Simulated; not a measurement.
Single-point calculation of Co (part 1 of 2)

- system: Co (slab, 6 atoms in the cell)
- method: DFT PBE, scalar-relativistic, plane waves, PAW, spin-polarised

The structure derives from a Materials Project entry. It belongs to a series of runs on one base structure; here: functional: pbe. Figures and captions count atoms from 1; the log counts them from 0 in places.

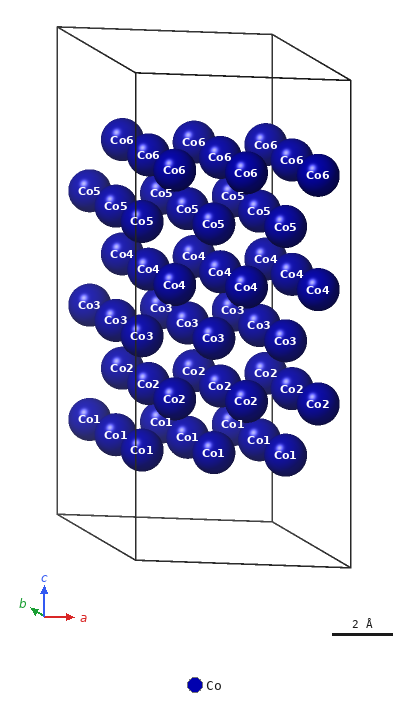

*The structure (spheres-only view of the 3 × 3 repeat of the cell, with the vacuum cut short, seen slightly off an axis; atoms are numbered from 1 in the order of the input). An atom can appear more than once, as a periodic image.*

Input:
```yaml
crystal:
  lattice:
    - [2.4564188984, 0.0, 0.0]
    - [-1.2282094492, 2.1273211683, 0.0]
    - [0.0, 0.0, 24.9237322582]
  atoms:
    - { symbol: Co, position: [0.3333333333, 0.6666666667, 0.3009180135], spin: 1.8 }
    - { symbol: Co, position: [0.6666666667, 0.3333333333, 0.3805525577], spin: 1.8 }
    - { symbol: Co, position: [0.3333333333, 0.6666666667, 0.4601827279], spin: 1.8 }
    - { symbol: Co, position: [0.6666666667, 0.3333333333, 0.5398172721], spin: 1.8 }
    - { symbol: Co, position: [0.3333333333, 0.6666666667, 0.6194474423], spin: 1.8 }
    - { symbol: Co, position: [0.6666666667, 0.3333333333, 0.6990819865], spin: 1.8 }
basis:
  ecutwfc: 420
kpoints:
  mp_grid: { grid: [15, 15, 1] }
hamiltonian:
  xc: pbe
scf:
  occupations: { method: gaussian, width: 0.1 }
output:
  forces: true
  stress: true
  eigenvalues: true
  populations: true
  write_density: true
  write_potential: true
  elf: true
  volumetric_format: npy
magnetization:
  spin_polarized: true
efield:
  axis: 3
  dipole_correction: true
  ramp_width: 0.04
```

Machine: 2 threads of Intel Xeon @ 2.50GHz (Skylake/Cascade Lake), 32 GiB of memory available, shared host.

Run as:
```bash
dft run input.yaml --threads 2 --pin off --max-ram 5120MiB --backend cpu --events-out ev --progress --plain --runs-dir out
```

The program's output:
```
Engine: dft, x86_64-unknown-linux-gnu
Pseudopotentials: kind: paw
Pseudopotential: Co, paw, valence charge 17, recommended cutoff 420 eV (normal), Co.paw
Functional definition: PBE
  parameter kappa = 0.804
  parameter beta = 0.06672455060314922
  exchange = pbe_x(kappa = kappa, mu = beta*pi^2/3)
  correlation = pbe_c(beta = beta)
Crystal: 6 atoms, lattice volume = 130.241 Å³
Basis set: ecut = 420 eV, 2453 PW (Γ), exchange–correlation on 36×36×360 points (8 copies of the dense FFT grid, shifted against one another)
Bands: 68, of which v1, the nominal top of the filled ones, is band 51 counted from 1 (50 counted from 0)
Symmetry: 6 space group operations
k-points: 27 of 225 (time reversal used)
Non-local potential: Co, projectors of the file, l = 0: 3, l = 1: 2, l = 2: 3, l = 3: 1
PAW form: soft (Blöchl's): semilocal exchange-correlation on the pseudo side does not see the compensation charge
PAW one-centre angular grid: Co, 590 points (default); XC on 64 Gauss nodes
Initial density: superposition of atomic densities (neutral atoms: chi_scale 0, normalization atom)
Starting moments: Σ|m| = 10.8 μB on 6 of 6 sites
Initial wavefunctions: pseudopotential atomic-orbital guess
Functional: x = pbe(κ = 0.804, μ = 0.2195149727645171), c = pbe(β = 0.06672455060314922)
SCF iter   1: F=—  HF=-30752.788225 eV  |F-HF|=—  |Δ(HF+E_count)|=         —  Δρ=6.54e-2 (↑2.36e-2 ↓6.54e-2)  dr2=1.07e1  dr2_m=9.41e-1  M=10.401 μB ∫|m|=10.741 μB  β_m=1.00  ethr=3.10e-3  p=0.000 e·Å  D=2.89e-13 V/Å  ΔV_dip=-0.00 eV  dr2_dipole=1.94e-6  V_vac-E_F(+/−)=7.64/7.64 eV  ⟨swp⟩=9.7  Hψ=18034  notcnv=0  defer=89
Mixer restart at iter 1: flushing history
efield: sawtooth ramp at fractional position 0.9800 (placed from the atoms, in the widest stretch of the axis that holds none; the zero of the levels goes with the place), width 0.0400; the density the first Hamiltonian is built on has a dipole p = 0.000 e·Å; the dipole correction subtracts the counter field D = 2.89e-13 V/Å, which shifts the + side's vacuum level by -0.00 eV against the − side's; the planar-averaged density in the ramp window peaks in size at 3.0e-6 e/Å³
preconditioner: auto → LDOS  [metal: Δε(μ)=0.014 eV  Ē_g=7.911 eV  σ=0.100 eV  W_gap=0.08  n_scr=20 (ndim 8)  ℏωp=23.9 eV  f_vac=0.470  D(μ)=5.02/eV (n_scr^D=20)]
spin=Collinear: LDOS preconditioning applied to the charge; magnetization (m = ρ↑ − ρ↓) channel mixes plain (no charge-response kernel on spin).
SCF iter   2: F=—  HF=-30751.065187 eV  |F-HF|=—  |Δ(HF+E_count)|=    1.72e0  Δρ=1.73e-2 (↑1.73e-2 ↓7.97e-3)  dr2=6.45e-1  dr2_m=1.30e-1  M=10.296 μB ∫|m|=11.100 μB  β_m=0.32  ethr=3.10e-3  p=0.000 e·Å  D=1.97e-5 V/Å  ΔV_dip=-0.00 eV  dr2_dipole=2.36e-6  V_vac-E_F(+/−)=6.67/6.67 eV  ⟨swp⟩=2.7  Hψ=6646  notcnv=0  defer=325
density mixer auto → msr1: a metal under ldos (density of states about μ 2.96 of a free-electron gas's, 20 screened modes)
SCF iter   3: F=—  HF=-30753.041038 eV  |F-HF|=—  |Δ(HF+E_count)|=    1.98e0  Δρ=8.33e-3 (↑8.33e-3 ↓6.33e-3)  dr2=1.52e-1  dr2_m=4.50e-2  M=10.168 μB ∫|m|=11.031 μB  β_m=0.47  ethr=6.32e-4  p=-0.000 e·Å  D=-2.88e-6 V/Å  ΔV_dip=0.00 eV  dr2_dipole=7.65e-7  V_vac-E_F(+/−)=6.13/6.13 eV  ⟨swp⟩=2.7  Hψ=6115  notcnv=0  defer=326
SCF iter   4: F=—  HF=-30754.938515 eV  |F-HF|=—  |Δ(HF+E_count)|=    1.90e0  Δρ=6.41e-3 (↑5.73e-3 ↓6.41e-3)  dr2=1.06e-1  dr2_m=1.52e-2  M=10.008 μB ∫|m|=10.921 μB  β_m=0.60  ethr=1.49e-4  p=-0.000 e·Å  D=-1.09e-5 V/Å  ΔV_dip=0.00 eV  dr2_dipole=1.16e-7  V_vac-E_F(+/−)=5.47/5.47 eV  ⟨swp⟩=2.8  Hψ=7339  notcnv=0  defer=326
SCF iter   5: F=—  HF=-30755.378832 eV  |F-HF|=—  |Δ(HF+E_count)|=   4.40e-1  Δρ=3.35e-3 (↑3.14e-3 ↓3.35e-3)  dr2=4.14e-2  dr2_m=1.03e-3  M=9.919 μB ∫|m|=10.823 μB  β_m=0.71  ethr=1.04e-4  p=-0.000 e·Å  D=-6.41e-6 V/Å  ΔV_dip=0.00 eV  dr2_dipole=3.06e-7  V_vac-E_F(+/−)=5.25/5.25 eV  ⟨swp⟩=2.1  Hψ=6636  notcnv=0  defer=333
SCF iter   6: F=—  HF=-30755.442411 eV  |F-HF|=—  |Δ(HF+E_count)|=   6.36e-2  Δρ=2.29e-3 (↑2.29e-3 ↓1.42e-3)  dr2=1.09e-2  dr2_m=5.71e-4  M=9.888 μB ∫|m|=10.809 μB  β_m=0.71  ethr=4.06e-5  p=-0.000 e·Å  D=-7.95e-6 V/Å  ΔV_dip=0.00 eV  dr2_dipole=1.13e-7  V_vac-E_F(+/−)=5.15/5.15 eV  ⟨swp⟩=2.3  Hψ=7418  notcnv=0  defer=338
SCF iter   7: F=—  HF=-30755.449704 eV  |F-HF|=—  |Δ(HF+E_count)|=   7.29e-3  Δρ=7.95e-4 (↑6.88e-4 ↓7.95e-4)  dr2=2.56e-3  dr2_m=1.12e-4  M=9.857 μB ∫|m|=10.800 μB  β_m=0.61  ethr=1.07e-5  p=0.000 e·Å  D=7.51e-7 V/Å  ΔV_dip=-0.00 eV  dr2_dipole=1.19e-8  V_vac-E_F(+/−)=5.08/5.08 eV  ⟨swp⟩=2.9  Hψ=7512  notcnv=0  defer=336
SCF iter   8: F=—  HF=-30755.448560 eV  |F-HF|=—  |Δ(HF+E_count)|=   1.14e-3  Δρ=3.18e-4 (↑1.48e-4 ↓3.18e-4)  dr2=1.22e-4  dr2_m=3.84e-5  M=9.850 μB ∫|m|=10.800 μB  β_m=0.78  ethr=2.51e-6  p=-0.000 e·Å  D=-1.97e-6 V/Å  ΔV_dip=0.00 eV  dr2_dipole=3.44e-9  V_vac-E_F(+/−)=5.04/5.04 eV  ⟨swp⟩=2.6  Hψ=6060  notcnv=0  defer=338
SCF iter   9: F=—  HF=-30755.449262 eV  |F-HF|=—  |Δ(HF+E_count)|=   7.02e-4  Δρ=1.63e-4 (↑7.23e-5 ↓1.63e-4)  dr2=5.15e-5  dr2_m=1.09e-5  M=9.855 μB ∫|m|=10.808 μB  β_m=0.74  ethr=1.20e-7  p=0.000 e·Å  D=1.28e-6 V/Å  ΔV_dip=-0.00 eV  dr2_dipole=1.63e-8  V_vac-E_F(+/−)=5.04/5.04 eV  ⟨swp⟩=2.7  Hψ=6501  notcnv=0  defer=338
SCF iter  10: F=—  HF=-30755.449275 eV  |F-HF|=—  |Δ(HF+E_count)|=   1.29e-5  Δρ=8.02e-5 (↑5.50e-5 ↓8.02e-5)  dr2=2.55e-5  dr2_m=1.06e-6  M=9.855 μB ∫|m|=10.809 μB  β_m=0.62  ethr=5.05e-8  p=-0.000 e·Å  D=-2.40e-6 V/Å  ΔV_dip=0.00 eV  dr2_dipole=9.30e-8  V_vac-E_F(+/−)=5.04/5.04 eV  ⟨swp⟩=2.1  Hψ=5244  notcnv=0  defer=338
SCF iter  11: F=—  HF=-30755.449281 eV  |F-HF|=—  |Δ(HF+E_count)|=   5.75e-6  Δρ=2.06e-5 (↑2.06e-5 ↓1.94e-5)  dr2=1.04e-6  dr2_m=1.37e-7  M=9.856 μB ∫|m|=10.810 μB  β_m=0.61  ethr=2.50e-8  p=0.000 e·Å  D=8.53e-7 V/Å  ΔV_dip=-0.00 eV  dr2_dipole=1.60e-8  V_vac-E_F(+/−)=5.03/5.03 eV  ⟨swp⟩=2.1  Hψ=5269  notcnv=0  defer=338
SCF iter  12: F=—  HF=-30755.449282 eV  |F-HF|=—  |Δ(HF+E_count)|=   1.02e-6  Δρ=8.48e-6 (↑7.20e-6 ↓8.48e-6)  dr2=1.90e-7  dr2_m=2.22e-8  M=9.856 μB ∫|m|=10.810 μB  β_m=0.59  ethr=1.02e-9  p=-0.000 e·Å  D=-7.79e-7 V/Å  ΔV_dip=0.00 eV  dr2_dipole=9.06e-9  V_vac-E_F(+/−)=5.03/5.03 eV  ⟨swp⟩=3.0  Hψ=7225  notcnv=0  defer=338
SCF iter  13: F=—  HF=-30755.449282 eV  |F-HF|=—  |Δ(HF+E_count)|=   9.41e-8  Δρ=4.30e-6 (↑4.30e-6 ↓3.88e-6)  dr2=5.57e-8  dr2_m=6.72e-9  M=9.856 μB ∫|m|=10.810 μB  β_m=0.57  ethr=1.86e-10  p=0.000 e·Å  D=5.49e-7 V/Å  ΔV_dip=-0.00 eV  dr2_dipole=8.26e-9  V_vac-E_F(+/−)=5.03/5.03 eV  ⟨swp⟩=2.5  Hψ=6577  notcnv=0  defer=338
SCF iter  14: F=-30755.449282 eV  HF=-30755.449282 eV  |F-HF|=6.41e-8  |Δ(HF+E_count)|=   7.12e-8  Δρ=5.88e-6 (↑1.90e-6 ↓5.88e-6)  dr2=8.12e-8  dr2_m=6.95e-9  M=9.856 μB ∫|m|=10.810 μB  ethr=5.46e-11  p=-0.000 e·Å  D=-1.74e-7 V/Å  ΔV_dip=0.00 eV  dr2_dipole=9.87e-11  V_vac-E_F(+/−)=5.03/5.03 eV  ⟨swp⟩=17.3  Hψ=32138  notcnv=0
SCF 1 converged in 14 iterations: F = -30755.449282 eV  dr2 = 8.12e-8
  greatest PAW one-centre occupation: 1.001 electrons in one spin orbital (limit 2), on the Co atom at site 0 (counted from 0), in its partial waves of l = 1
```

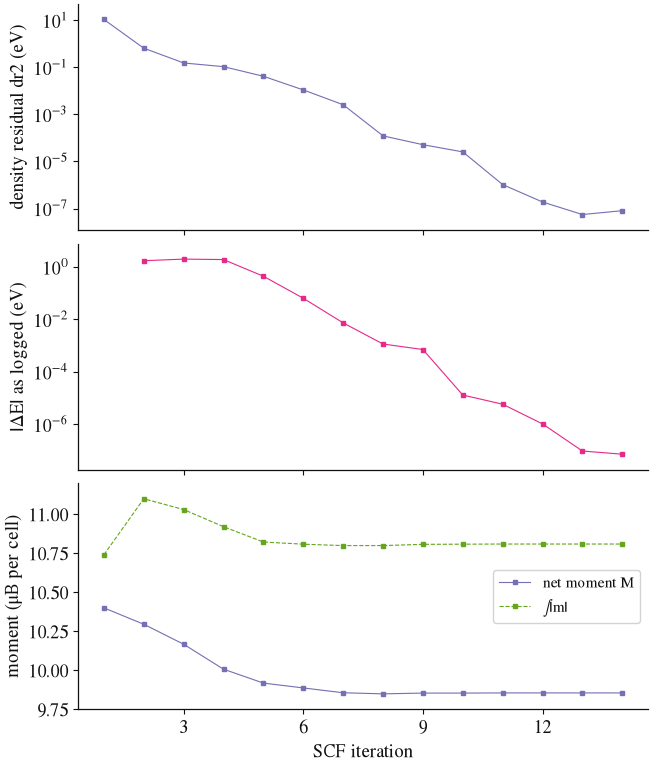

*Convergence of the self-consistent field: density residual dr2, size of the energy change and magnetic moment against the SCF iteration.*

The residual falls almost steadily, with no more than small rises. The net moment goes from 10.4 to 9.9 μB per cell.

```
WARN: The output density's exchange-correlation potential varies sharply where the density is thin. Do not read a vacuum level from v_tot or v_xc, or from such a field of the output density. On a cell that repeats whose density bears no net charge and no dipole along the vacuum's axis use v_es (v_loc + v_h of the components); under efield.dipole_correction with no amplitude use v_es + v_field, which holds any external_charges[].barrier, or the levels of the report's work_function block, which leave it out; under a non-zero efield.amplitude the vacuum is tilted and has no level; on a cell that repeats and bears such a dipole with no correction it is tilted too, and efield.dipole_correction with no amplitude gives each side of its ramp a level where efield: is served; in a cell that repeats whose density bears a net charge (total_charge, or a fill off its count) it is curved and has none; of a slab under crystal.periodic whose density bears no net charge use v_es, which has a level on each side, short of where the two are joined; of another it falls or rises all the way out and has none; of a slab beside external_charges read slab_vacuum_level instead, which it has where they leave it neutral. The grid or the basis barely resolves most such structure, and the values can differ between equally converged runs; as a rule a tighter scf.convergence.dr2_threshold does not remove it. Where the density itself ripples (under the LDA too) a higher basis.ecutwfc lessens it. The files hold the spikes' plane waves up to the density's cutoff. Files: v_tot_of_output_density and the like, and their columns of v_z.tsv (output.write_potential); v_xc_of_output_density and the like, and their columns of v_comp_z.tsv (output.write_potential_components). Measured: with its Gaussian average of σ = 0.25 Å subtracted twice, the exchange-correlation potential is over 0.1 eV at 846 of the grid points where the equally averaged density (valence and model cores) is under 1e-3 e/Å³, and 0.729 eV at the most among them, at an averaged density of 3.6e-8 e/Å³. The input density's (outcome.potential() and, of a run that writes arrays, v_tot and v_xc) is over 0.1 eV, so measured, at 15 points of its own thin density, 0.124 eV at the most. See output.write_potential in the manual, Limitations
SCF converged after 14 iterations
Magnetization: 9.8558 μB (55.9279 up, 46.0721 down)
Absolute magnetization: 10.8141 μB (∫|ρ↑−ρ↓|, with the PAW one-centre terms)
Spin contamination: 0.1869 ħ² per cell (⟨S²⟩ above its minimum at these occupations)
Per-site moments (μB) at R_I (Å): [(1.7756154130293866, 1.0062567683023724), (1.700697008789528, 1.0062201800646984), (1.6580312090893428, 1.0062201800646984), (1.658030050862326, 1.006220180064699), (1.700693114881048, 1.006220180064699), (1.775614036638755, 1.0062567683023724)]
Free energy (F): -30755.449282 eV
Harris-Foulkes:  -30755.449282 eV  (|F-HF|=6.41e-8)
Internal energy: -30755.422207 eV  (E = F + TS)
E sigma→0 (E₀):  -30755.435745 eV
Entropy (-TS):   -0.027075 eV (-4.512 meV/atom)
Fermi energy:    6.894932 eV
Dipole field:    D = -0.000017 V/Å  (p = -0.000012 e·Å, saw-weighted, corrected)
Work function:   Φ+ = 5.0342 eV   Φ− = 5.0337 eV
Levels:          The Fermi level and band energies are counted from a zero that moves with the ramp; work functions are not
```

Timing: the PBE single point behind this (6 atoms in its input) took 45 s on 2 threads of Intel Xeon Platinum 8259CL (Skylake/Cascade Lake). The machine was shared, so the time is rough. The program was a development build.
